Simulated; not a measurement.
The input:

```
crystal:
  lattice:
    - [0.0, 11.5152237887, 4.1569097515]
    - [5.5582143101, 0.0, 4.1569097515]
    - [5.5582143101, 11.5152237887, 0.0]
  atoms:
    - { symbol: Ge, position: [-0.0173548067, -0.0173548067, 0.0173548067] }
    - { symbol: Ge, position: [0.2326451933, 0.2326451933, 0.2673548067] }
    - { symbol: Ge, position: [-0.0032194199, 1.0006632909, 0.2768442447] }
    - { symbol: Ge, position: [1.0006632909, -0.0032194199, 0.7257118843] }
    - { symbol: Ge, position: [0.5242881157, 0.9731557553, 0.2493367091] }
    - { symbol: Ge, position: [0.9731557553, 0.5242881157, 0.2532194199] }
    - { symbol: S, position: [0.1839981345, 0.1298405381, 0.9597106477] }
    - { symbol: S, position: [0.1298405381, 0.1839981345, 0.7264506798] }
    - { symbol: S, position: [0.5235493202, 0.2902893523, 0.1201594619] }
    - { symbol: S, position: [0.2902893523, 0.5235493202, 0.0660018655] }
    - { symbol: S, position: [0.6497306179, 1.0261015447, 0.3011692426] }
    - { symbol: S, position: [1.0261015447, 0.6497306179, 0.0229985948] }
    - { symbol: S, position: [0.2270014052, 0.9488307574, 0.2238984553] }
    - { symbol: S, position: [0.9488307574, 0.2270014052, 0.6002693821] }
    - { symbol: S, position: [0.7762554961, 0.6979846044, 0.4800617225] }
    - { symbol: S, position: [0.6979846044, 0.7762554961, 0.045698177] }
    - { symbol: S, position: [0.204301823, 0.7699382775, 0.5520153956] }
    - { symbol: S, position: [0.7699382775, 0.204301823, 0.4737445039] }
basis:
  ecutwfc: 420
kpoints:
  mp_grid: { grid: [6, 6, 6] }
  band_path:
    path:
      - [[0.0, 0.0, 0.0], [0.0, 0.5, 0.5], [-0.5, 0.5, 0.0], [-0.5, 0.0, -0.5], [0.0, 0.0, 0.0], [-0.42241221, -0.42241221, 0.0]]
      - [[-0.57758779, 0.42241221, 0.0], [-0.5, 0.5, 0.0]]
      - [[0.0, 0.5, 0.5], [-0.1427456, 0.3572544, 0.5]]
      - [[-0.8572544, -0.3572544, -0.5], [-0.5, 0.0, -0.5]]
    npoints: 10
hamiltonian:
  xc: pbe
scf:
  occupations: { method: gaussian, width: 0.02 }
  n_extra_bands: 45
output:
  forces: true
  stress: true
  eigenvalues: true
  populations: true
  dos: { projected: true, de: 0.02, nscf_kmesh: { grid: [9, 9, 9] } }
  bader: false
  write_density: true
  write_potential: true
  elf: true
  volumetric_format: npy
```

Launched with:
```bash
dft run input.yaml --threads 4 --pin off --max-ram 10240MiB --backend cpu --events-out ev --progress --plain --runs-dir out
```

Predict the main features of the band structure and density of states. The path is Γ–T–Z–Y–Γ–Λ0|Q0–Z|T–G0|H0–Y.

The bands leave a gap. The gap along this path is 2.21 eV and indirect, from the valence-band top between Γ and T to the conduction-band bottom at Γ; the smallest direct gap is 2.27 eV, at Γ. The top valence band spans 0.2 eV and the lowest conduction band 0.6 eV. The direct gaps are 2.88 eV at Z, 2.86 eV at T and 2.27 eV at Γ. By projected weight, the top eV of the valence band is S 3p almost alone; the bottom eV of the conduction band is S 3p (55 %) and Ge 4s (30 %).

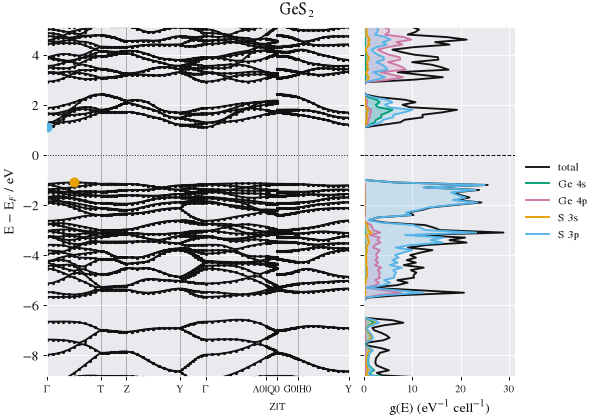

Band structure and density of states. Energies are counted from the Fermi level. The partial curves are projected on Löwdin-orthogonalised atomic shells.

Timing: the PBE single point behind this (18 atoms in its input) took 6.9 min of wall time on 4 threads of Intel Xeon at 2.7 GHz, with a peak memory of 5.5 GiB. The host was shared with other jobs. The program was a development build.
